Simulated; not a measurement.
## Magnetic state of FePt (Tetraferroplatinum) from several starts

Wanted: the moments of FePt (Tetraferroplatinum) and the energy of each order that was tried.

Program: an electronic-structure code. Level of theory: PBE; plane-wave spin-polarised DFT, collinear, default PAW files, self-consistent single point. Results are calculated unless marked as measured.

In doubt: warnings of the run leave room for a lower electronic state (steps 3, 5), so energies may not be the lowest and differences between runs may mislead.

## Step 1: Set-up

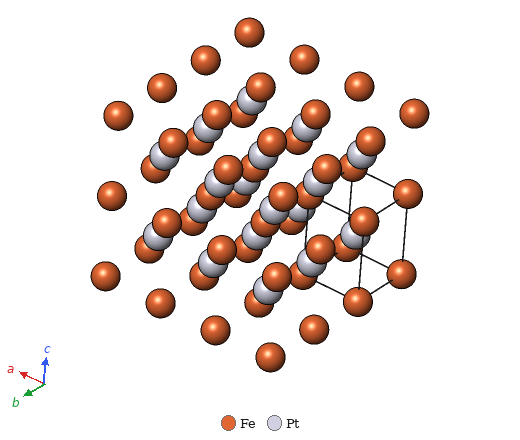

The starting structure, seen from a free direction (iron orange, platinum light grey). 3×3×2 cells are drawn. Some periodic images of atoms are drawn too.

As a file:

```cif
data_structure
_symmetry_space_group_name_H-M 'P4/mmm'
_symmetry_Int_Tables_number 123
_cell_length_a 2.7235
_cell_length_b 2.7235
_cell_length_c 3.7200
_cell_angle_alpha 90.000
_cell_angle_beta 90.000
_cell_angle_gamma 90.000
_cell_volume 27.59
loop_
_atom_site_label
_atom_site_type_symbol
_atom_site_symmetry_multiplicity
_atom_site_Wyckoff_symbol
_atom_site_fract_x
_atom_site_fract_y
_atom_site_fract_z
_atom_site_occupancy
Fe1 Fe 1 a 0.00000 0.00000 0.00000 1
Pt1 Pt 1 d 0.50000 0.50000 0.50000 1
```

## Step 2: Run 1 (ferro +)

The first start has every moment pointing the same way.

input.yaml

```yaml
crystal:
  lattice:
    - [2.7235, 0.0, 0.0]
    - [0.0, 2.7235, 0.0]
    - [0.0, 0.0, 3.72]
  atoms:
    - { symbol: Fe, position: [0.0, 0.0, 0.0], spin: 2.8 }
    - { symbol: Pt, position: [0.5, 0.5, 0.5] }
magnetization:
  spin_polarized: true
kpoints:
  mp_grid: { grid: [12, 12, 10] }
hamiltonian:
  xc: pbe
scf:
  occupations: { method: fermi_dirac, width: 0.15 }
checkpoint:
  write: ground.run
  compress: false
  write_wavefunctions: false
  write_every: 100000
```

Started as:

```sh
> dft run input.yaml --threads 2 --pin off --max-ram 5120MiB --backend cpu --events-out ev --progress --plain --runs-dir out
```

Numbers of over 12 decimals in the logs are rounded to 6 here.

Log:

```text
Engine: dft, aarch64-unknown-linux-gnu
Pseudopotentials: kind: paw
Pseudopotential: Fe, paw, valence charge 16, recommended cutoff 420 eV (normal), Fe.paw
Pseudopotential: Pt, paw, valence charge 18, recommended cutoff 420 eV (normal), Pt.paw
Functional definition: PBE
  parameter kappa = 0.804
  parameter beta = 0.066725
  exchange = pbe_x(kappa = kappa, mu = beta*pi^2/3)
  correlation = pbe_c(beta = beta)
Crystal: 2 atoms, lattice volume = 27.593 Å³
Basis set: ecut = 420 eV, 545 PW (Γ)
Bands: 23, of which v1, the nominal top of the filled ones, is band 17 counted from 1 (16 counted from 0)
Symmetry: 16 space group operations
Space group: P4/mmm (ITA 123), of the structure as read, at distance tolerance 3.0e-5 Å
Magnetic group: BNS 123.339 (UNI 999), of the structure as read, at distance tolerance 3.0e-5 Å
k-points: 168 of 1440
Non-local potential: Fe, projectors of the file, l = 0: 3, l = 1: 2, l = 2: 3, l = 3: 1
Non-local potential: Pt, projectors of the file, l = 0: 3, l = 1: 2, l = 2: 2, l = 3: 1
PAW form: soft (Blöchl's): semilocal exchange-correlation on the pseudo side does not see the compensation charge
PAW one-centre angular grid: Fe, 590 points (default); XC on 64 Gauss nodes
PAW one-centre angular grid: Pt, 590 points (default); XC on 64 Gauss nodes
Initial density: superposition of atomic densities (chi_scale 0.1, normalization cell)
Starting moments: Σ|m| = 2.8 μB on 1 of 2 sites
Initial wavefunctions: pseudopotential atomic-orbital guess
Functional: x = pbe(κ = 0.804, μ = 0.219515), c = pbe(β = 0.066725)
SCF iter   1: F=—  HF=-17004.130446 eV  |F-HF|=—  |Δ(HF+E_count)|=         —  Δρ=6.93e-2 (↑4.48e-2 ↓6.93e-2)  dr2=4.71e0  dr2_m=8.66e-2  M=2.840 μB ∫|m|=2.909 μB  β_m=0.30  ethr=3.10e-3  ⟨swp⟩=4.5  Hψ=28193  notcnv=0
Mixer restart at iter 1: flushing history
preconditioner: auto → none  [metal: Δε(μ)=0.007 eV  Ē_g=9.221 eV  σ=0.150 eV  W_gap=0.01  n_scr=6 (ndim 8)  ℏωp=30.0 eV  f_vac=0.000  D(μ)=2.31/eV (n_scr^D=28)  sad-step TF]
SCF iter   2: F=—  HF=-17003.946393 eV  |F-HF|=—  |Δ(HF+E_count)|=   1.84e-1  Δρ=4.97e-2 (↑2.87e-2 ↓4.97e-2)  dr2=1.56e0  dr2_m=1.55e-1  M=3.051 μB ∫|m|=3.133 μB  β_m=0.52  ethr=3.10e-3  ⟨swp⟩=2.0  Hψ=11948  notcnv=0  defer=14
SCF iter   3: F=—  HF=-17003.981360 eV  |F-HF|=—  |Δ(HF+E_count)|=   3.50e-2  Δρ=1.69e-2 (↑1.69e-2 ↓1.28e-2)  dr2=2.02e-2  dr2_m=4.99e-2  M=3.255 μB ∫|m|=3.379 μB  β_m=0.69  ethr=3.10e-3  ⟨swp⟩=2.2  Hψ=12631  notcnv=0  defer=16
SCF iter   4: F=—  HF=-17004.026618 eV  |F-HF|=—  |Δ(HF+E_count)|=         —  Δρ=1.46e-2 (↑1.08e-2 ↓1.46e-2)  dr2=1.43e-1  dr2_m=2.51e-3  M=3.292 μB ∫|m|=3.439 μB  β_m=0.69  ethr=5.94e-5  ⟨swp⟩=2.0  Hψ=17744  notcnv=0  defer=21
Mixer restart at iter 4: flushing history
SCF iter   5: F=—  HF=-17004.112675 eV  |F-HF|=—  |Δ(HF+E_count)|=   8.61e-2  Δρ=2.86e-2 (↑2.67e-2 ↓2.86e-2)  dr2=7.79e-1  dr2_m=2.04e-3  M=3.213 μB ∫|m|=3.370 μB  β_m=0.44  ethr=5.94e-5  ⟨swp⟩=3.3  Hψ=17568  notcnv=0  defer=21  recentre
SCF iter   6: F=—  HF=-17004.004706 eV  |F-HF|=—  |Δ(HF+E_count)|=   1.08e-1  Δρ=2.98e-3 (↑1.91e-3 ↓2.98e-3)  dr2=1.70e-3  dr2_m=1.26e-3  M=3.281 μB ∫|m|=3.434 μB  β_m=0.56  ethr=5.94e-5  ⟨swp⟩=2.0  Hψ=17763  notcnv=0  defer=24
SCF iter   7: F=—  HF=-17004.005069 eV  |F-HF|=—  |Δ(HF+E_count)|=   3.63e-4  Δρ=1.14e-3 (↑5.50e-4 ↓1.14e-3)  dr2=9.78e-5  dr2_m=1.70e-4  M=3.278 μB ∫|m|=3.435 μB  β_m=0.61  ethr=4.99e-6  ⟨swp⟩=2.0  Hψ=10544  notcnv=0  defer=24
SCF iter   8: F=—  HF=-17004.005097 eV  |F-HF|=—  |Δ(HF+E_count)|=   2.83e-5  Δρ=3.47e-4 (↑2.08e-4 ↓3.47e-4)  dr2=1.62e-5  dr2_m=1.76e-5  M=3.279 μB ∫|m|=3.440 μB  β_m=0.60  ethr=2.88e-7  ⟨swp⟩=2.0  Hψ=13026  notcnv=0  defer=24
SCF iter   9: F=—  HF=-17004.005099 eV  |F-HF|=—  |Δ(HF+E_count)|=   2.48e-6  Δρ=7.48e-5 (↑3.66e-5 ↓7.48e-5)  dr2=1.08e-6  dr2_m=6.40e-7  M=3.279 μB ∫|m|=3.439 μB  β_m=0.80  ethr=4.76e-8  ⟨swp⟩=2.1  Hψ=9267  notcnv=0  defer=24
SCF iter  10: F=—  HF=-17004.005100 eV  |F-HF|=—  |Δ(HF+E_count)|=   3.00e-7  Δρ=1.23e-5 (↑9.10e-6 ↓1.23e-5)  dr2=4.45e-8  dr2_m=2.31e-8  M=3.279 μB ∫|m|=3.439 μB  β_m=0.72  ethr=3.18e-9  ⟨swp⟩=2.3  Hψ=11483  notcnv=0  defer=24
SCF iter  11: F=-17004.005100 eV  HF=-17004.005100 eV  |F-HF|=2.76e-10  |Δ(HF+E_count)|=   3.90e-9  Δρ=3.00e-6 (↑3.00e-6 ↓2.11e-6)  dr2=8.57e-10  dr2_m=1.42e-9  M=3.279 μB ∫|m|=3.439 μB  ethr=1.31e-10  ⟨swp⟩=1.0  Hψ=20404  notcnv=0
SCF 1 converged in 11 iterations: F = -17004.005100 eV  dr2 = 8.57e-10
  greatest PAW one-centre occupation: 1.003 electrons in one spin orbital (limit 2), on the Fe atom at site 0 (counted from 0), in its partial waves of l = 1
SCF converged after 11 iterations
Magnetization: 3.2792 μB (18.6396 up, 15.3604 down)
Absolute magnetization: 3.4401 μB (∫|ρ↑−ρ↓|, with the PAW one-centre terms)
Spin contamination: 0.0879 ħ² per cell (⟨S²⟩ above its minimum at these occupations)
Per-site moments (μB) at R_I (Å): [(2.951210, 1.104416), (0.385199, 1.104416)]
Free energy (F): -17004.005100 eV
Harris-Foulkes:  -17004.005100 eV  (|F-HF|=2.76e-10)
Internal energy: -17003.888428 eV  (E = F + TS)
E sigma→0 (E₀):  -17003.946764 eV
Entropy (-TS):   -0.116671 eV (-58.336 meV/atom)
Fermi energy:    20.586422 eV
--- Per-component energies (eV) ---
  E_band       = -367.285980
  E_kinetic    = 984.532822
  E_local      = -3648.168167  (includes V_loc(G=0)·N_el)
  E_nonlocal   = 421.924249
  E_hartree    = 1459.293130
  E_xc         = -379.153938
  E_vxc        = -453.934309  (∫ρ·V_xc dr)
  E_paw        = -10822.143129  (= ΣΔE_a)
  E_vpaw       = -590.229247  (= ΣTr[D̂ρ^β])
  E_aug_tail   = 0.001044  (compensation charges beyond the density's cutoff)
  E_ewald      = -5020.174440
  E_smearing   = -0.116671  (= −TS)
  E_closure    = 0.000000  (closes the sum)
  Σ components = -17004.005100   (vs F -17004.005100, Δ=0.00e0)
```

It took 7.1 s on 2 threads of Arm Neoverse V2, shared host; peak memory 0.43 GiB.

Site moment by atom:

| atom | site moment (μB) |
| --- | --- |
| Fe1 | 2.95 |
| Pt2 | 0.39 |

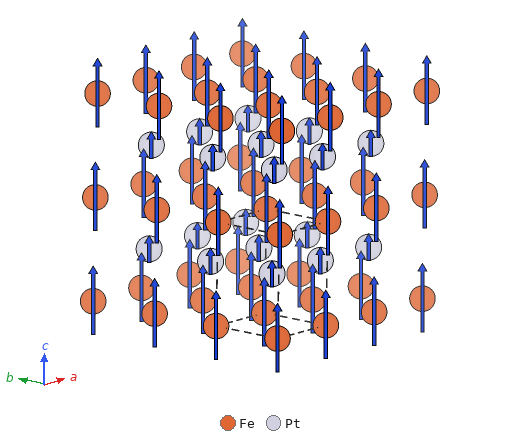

Site moment as arrows, the longest 2.95 μB. Up and down stand for the sign. Arrows give size and sign along the axis of quantisation, drawn up and down the page. Each arrow also spans its atom, so small moments look longer than they are. 3×3×2 cells are drawn. Some periodic images of atoms are drawn too.

The run ends ferromagnetic, with moments up to 2.95 μB.

## Step 3: Start 2: antiferro q=(0,1/2,1/2) +−

Wavevectors q are in fractions of the reciprocal vectors of the first cell as typed.

Now an order with opposed moments, at the same cutoff and smearing.

This order needs a doubled cell of 4 atoms.

input.yaml, the sections that differ from step 2:

```yaml
crystal:
  lattice:
    - [2.7235, 0.0, 0.0]
    - [0.0, 5.447, 0.0]
    - [0.0, 2.7235, 3.72]
  atoms:
    - { symbol: Fe, position: [0.0, 0.0, 0.0], spin: 2.8 }
    - { symbol: Fe, position: [0.0, 0.5, 0.0], spin: -2.8 }
    - { symbol: Pt, position: [0.5, 0.0, 0.5] }
    - { symbol: Pt, position: [0.5, 0.5, 0.5] }
kpoints:
  mp_grid: { grid: [12, 9, 9] }
# magnetization, hamiltonian, scf, checkpoint: as in step 2
```

Log:

```text
band count auto-derived: 46 (N_el = 68.0; filled up to band 34; 45 by the electrons, moments and atoms)
[...]
Crystal: 4 atoms, lattice volume = 55.186 Å³
Basis set: ecut = 420 eV, 1081 PW (Γ)
Bands: 46, of which v1, the nominal top of the filled ones, is band 34 counted from 1 (33 counted from 0)
Symmetry: 8 space group operations
[...]
k-points: 175 of 972
[...]
Starting moments: Σ|m| = 5.6 μB on 2 of 4 sites
Starting magnetic order: antiferromagnet; a translation exchanges its spin sublattices: spin-degenerate at every k-point
[...]
SCF iter   1: F=—  HF=-34008.057659 eV  |F-HF|=—  |Δ(HF+E_count)|=         —  Δρ=5.73e-2 (↑5.73e-2 ↓5.73e-2)  dr2=9.85e0  dr2_m=4.96e-2  M=0.000 μB ∫|m|=5.125 μB  β_m=0.30  ethr=3.10e-3  ⟨swp⟩=5.1  Hψ=25930  notcnv=0  defer=186
[...]
spin=Collinear: Kerker preconditioning applied to the charge; magnetization (m = ρ↑ − ρ↓) channel mixes plain (no charge-response kernel on spin).
SCF iter   2: F=—  HF=-34007.616795 eV  |F-HF|=—  |Δ(HF+E_count)|=   4.41e-1  Δρ=3.62e-2 (↑3.62e-2 ↓3.62e-2)  dr2=3.28e0  dr2_m=1.16e-1  M=0.000 μB ∫|m|=5.553 μB  β_m=0.48  ethr=3.10e-3  ⟨swp⟩=2.1  Hψ=11485  notcnv=0  defer=307
[...]
SCF iter  11: F=-34007.670704 eV  HF=-34007.670704 eV  |F-HF|=8.44e-8  |Δ(HF+E_count)|=   1.92e-8  Δρ=7.16e-6 (↑7.16e-6 ↓7.16e-6)  dr2=9.36e-8  dr2_m=7.35e-9  M=0.000 μB ∫|m|=6.066 μB  ethr=5.45e-11  ⟨swp⟩=1.0  Hψ=18191  notcnv=0
SCF 1 converged in 11 iterations: F = -34007.670704 eV  dr2 = 9.36e-8
[...]
WARN: an SCF from ferromagnetic starting moments (-2.90, -2.90, 0.00, 0.00 Bohr magnetons, atom by atom) was not made, by what the run has read of turns of its moments that order reads lower: the deck asks for what bars it, or types moments that do (magnetization.spin_polarized, in the input reference, names some of the keys), or the run goes by scf.lower_state_search: light, the default, which as a rule tries one only behind a close that has lost an order of both signs, or on which an open d or half-filled 4f shell of a PAW file has lost a moment that was set nearer to Hund's than to what is left; [rest of the remark cut]
SCF converged after 11 iterations
Magnetization: 0.0000 μB (34.0000 up, 34.0000 down)
Absolute magnetization: 6.0576 μB (∫|ρ↑−ρ↓|, with the PAW one-centre terms)
[...]
Per-site moments (μB) at R_I (Å): [(2.883768, 1.104416), (-2.883768, 1.104416), (2.923914136883523e-16, 1.104416), (-2.923914136883523e-16, 1.104416)]
Free energy (F): -34007.670704 eV
[...]
Internal energy: -34007.306726 eV  (E = F + TS)
E sigma→0 (E₀):  -34007.488715 eV
Entropy (-TS):   -0.363978 eV (-90.995 meV/atom)
Fermi energy:    20.685854 eV
[...]
```

Run time: 19 s. Hardware: 2 threads; peak memory 0.8 GiB; 38 s of CPU time.

Site moment by atom:

| atom | site moment (μB) |
| --- | --- |
| Fe1 | 2.88 |
| Fe2 | -2.88 |
| Pt3 | 0.00 |
| Pt4 | 0.00 |

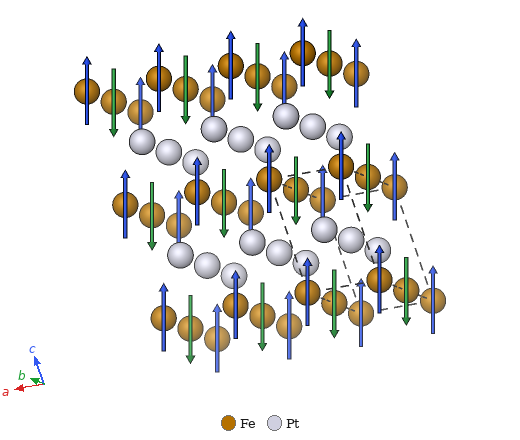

Site moment as arrows, the longest 2.88 μB. Up and down stand for the sign. Arrows give size and sign along the axis of quantisation, drawn up and down the page. The two directions have two colours. 3×1×2 cells are drawn. Some periodic images of atoms are drawn too.

The run ends antiferromagnetic, with moments up to 2.88 μB, 84.9 meV an atom above the first run in free energy.

## Step 4: Order 3, typed as antiferro q=(1/2,1/2,1/2) +−

A self-consistent run from these starting moments shows which magnetic state they lead to.

This order needs a doubled cell of 4 atoms.

This run holds the same structure in another cell (a 2.724 → 5.447 Å, b 5.447 → 3.852 Å, α 53.8 → 65.3°, β 90.0 → 53.8°, γ 90.0 → 45.0°).

input.yaml, the sections that differ from step 3:

```yaml
crystal:
  lattice:
    - [5.447, 0.0, 0.0]
    - [2.7235, 2.7235, 0.0]
    - [2.7235, 0.0, 3.72]
  atoms:
    - { symbol: Fe, position: [0.0, 0.0, 0.0], spin: 2.8 }
    - { symbol: Fe, position: [0.5, 0.0, 0.0], spin: -2.8 }
    - { symbol: Pt, position: [0.75, 0.5, 0.5] }
    - { symbol: Pt, position: [0.25, 0.5, 0.5] }
kpoints:
  mp_grid: { grid: [12, 12, 12] }
# magnetization, hamiltonian, scf, checkpoint: as in step 3
```

Log:

```text
[...]
Crystal: 4 atoms, lattice volume = 55.186 Å³
Basis set: ecut = 420 eV, 1081 PW (Γ)
Bands: 46, of which v1, the nominal top of the filled ones, is band 34 counted from 1 (33 counted from 0)
Symmetry: 16 space group operations
[...]
k-points: 163 of 1728
[...]
Starting moments: Σ|m| = 5.6 μB on 2 of 4 sites
[...]
Absolute magnetization: 6.1419 μB (∫|ρ↑−ρ↓|, with the PAW one-centre terms)
[...]
Per-site moments (μB) at R_I (Å): [(2.904186, 1.104416), (-2.904186, 1.104416), (-9.08194612188885e-17, 1.104416), (9.081946121888844e-17, 1.104416)]
Free energy (F): -34007.939706 eV
[...]
Internal energy: -34007.624727 eV  (E = F + TS)
E sigma→0 (E₀):  -34007.782216 eV
Entropy (-TS):   -0.314980 eV (-78.745 meV/atom)
Fermi energy:    20.814116 eV
[...]
[key lines of the parts left out:]
SCF converged after 12 iterations
Magnetization: 0.0000 μB (34.0000 up, 34.0000 down)
```

Elapsed: 18 s, on 2 threads; peak memory 0.78 GiB.

Site moment by atom:

| atom | site moment (μB) |
| --- | --- |
| Fe1 | 2.90 |
| Fe2 | -2.90 |
| Pt3 | 0.00 |
| Pt4 | 0.00 |

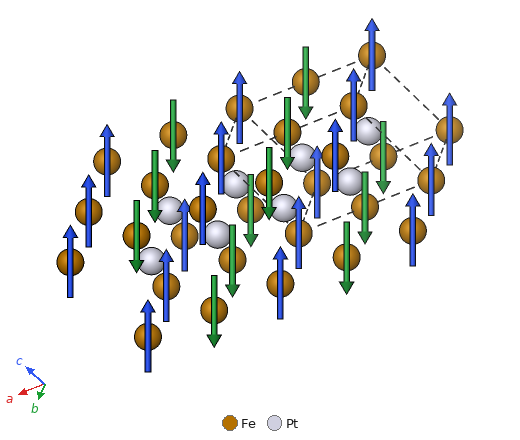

Site moment as arrows, the longest 2.90 μB. Up and down stand for the sign. Arrows give size and sign along the axis of quantisation, drawn up and down the page. The two directions have two colours. 2×2×1 cells are drawn. Some periodic images of atoms are drawn too.

The run ends antiferromagnetic, with moments up to 2.90 μB, 17.6 meV an atom above the first run in free energy.

## Step 5: Order 4, typed as antiferro q=(1/2,1/2,0) +−

A self-consistent run from these starting moments shows which magnetic state they lead to.

This order needs a doubled cell of 4 atoms.

This run holds the same structure in another cell (c 4.610 → 3.720 Å, α 65.3 → 90.0°, β 53.8 → 90.0°).

input.yaml, the sections that differ from step 4:

```yaml
crystal:
  lattice:
    - [5.447, 0.0, 0.0]
    - [2.7235, 2.7235, 0.0]
    - [0.0, 0.0, 3.72]
  atoms:
    - { symbol: Fe, position: [0.0, 0.0, 0.0], spin: 2.8 }
    - { symbol: Fe, position: [0.5, 0.0, 0.0], spin: -2.8 }
    - { symbol: Pt, position: [0.0, 0.5, 0.5] }
    - { symbol: Pt, position: [0.5, 0.5, 0.5] }
kpoints:
  mp_grid: { grid: [6, 12, 10] }
# magnetization, hamiltonian, scf, checkpoint: as in step 4
```

Log:

```text
[...]
Crystal: 4 atoms, lattice volume = 55.186 Å³
Basis set: ecut = 420 eV, 1077 PW (Γ)
Bands: 46, of which v1, the nominal top of the filled ones, is band 34 counted from 1 (33 counted from 0)
Symmetry: 16 space group operations
[...]
k-points: 96 of 720
[...]
Starting moments: Σ|m| = 5.6 μB on 2 of 4 sites
[...]
Absolute magnetization: 5.6844 μB (∫|ρ↑−ρ↓|, with the PAW one-centre terms)
[...]
Per-site moments (μB) at R_I (Å): [(2.727395, 1.104416), (-2.727395, 1.104416), (-4.833443165158527e-16, 1.104416), (4.833443165158527e-16, 1.104416)]
Free energy (F): -34007.574932 eV
[...]
Internal energy: -34007.096634 eV  (E = F + TS)
E sigma→0 (E₀):  -34007.335783 eV
Entropy (-TS):   -0.478299 eV (-119.575 meV/atom)
Fermi energy:    20.870965 eV
[...]
[key lines of the parts left out:]
SCF converged after 13 iterations
Magnetization: 0.0000 μB (34.0000 up, 34.0000 down)
```

Run time: 15 s. Hardware: 2 threads; peak memory 0.61 GiB.

The run ends antiferromagnetic, with moments up to 2.73 μB, 109 meV an atom above the first run in free energy.

(Part 1 of 2 ends here.)

[Logs and program files are shortened in this print: banners, set-up blocks, solver, clock and traceback lines can be left out without a mark of their own.]

[Logs are printed without paths, hosts, clocks, repeated set-up lines and the standing remarks that a program may print on its own settings, such as how far it seeks lower states.]

[Hosts, paths, dates, database ids (printed as entryN), source tags and the programs' standing remarks are cut or masked in the printed files.]

[Where a cell is said to come from a database of computed structures, the database is the Materials Project.]
